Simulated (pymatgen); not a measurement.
# Which form of EuCl₂?

EuCl₂ is shown here in two structures: tetragonal P4₂/mnm with a = 6.671 Å and c = 4.413 Å, and orthorhombic Pnma with a = 7.497 Å, b = 4.515 Å and c = 8.977 Å; both cells were computed by DFT. Both X-ray powder patterns were calculated from the crystal structure from 2° to 25° for Mo Kα radiation (0.7107 Å) (kinematic theory, neutral, spherical atoms, B factors of 0.8 to 1.0 Å²). Lines under 2 % of the strongest are left out.

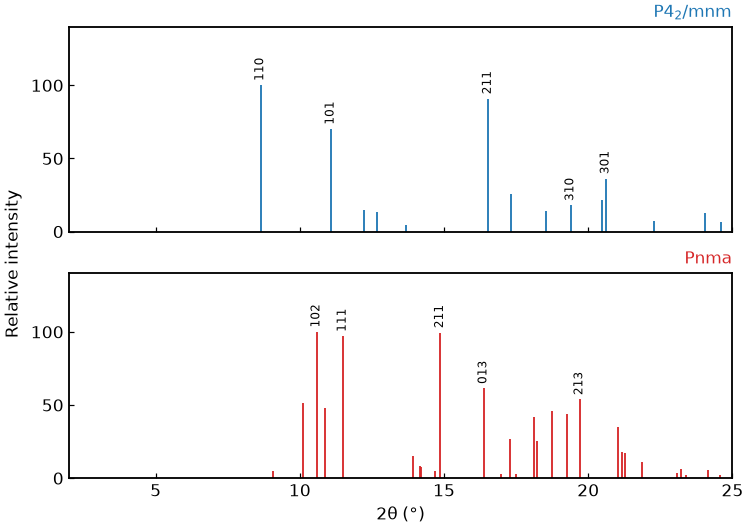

A line at 14.87° (100 %) points to Pnma: P4₂/mnm has none within 0.6° of it. The P4₂/mnm form takes 32.7 Å³ an atom, the Pnma form 25.3 Å³. The simulation doesn't tell which of the two is stable.

Run times and hardware (pymatgen, X-ray powder pattern, EuCl2): 2 runs, 1.3 s each, on 1 thread of Arm Neoverse V2, shared host.
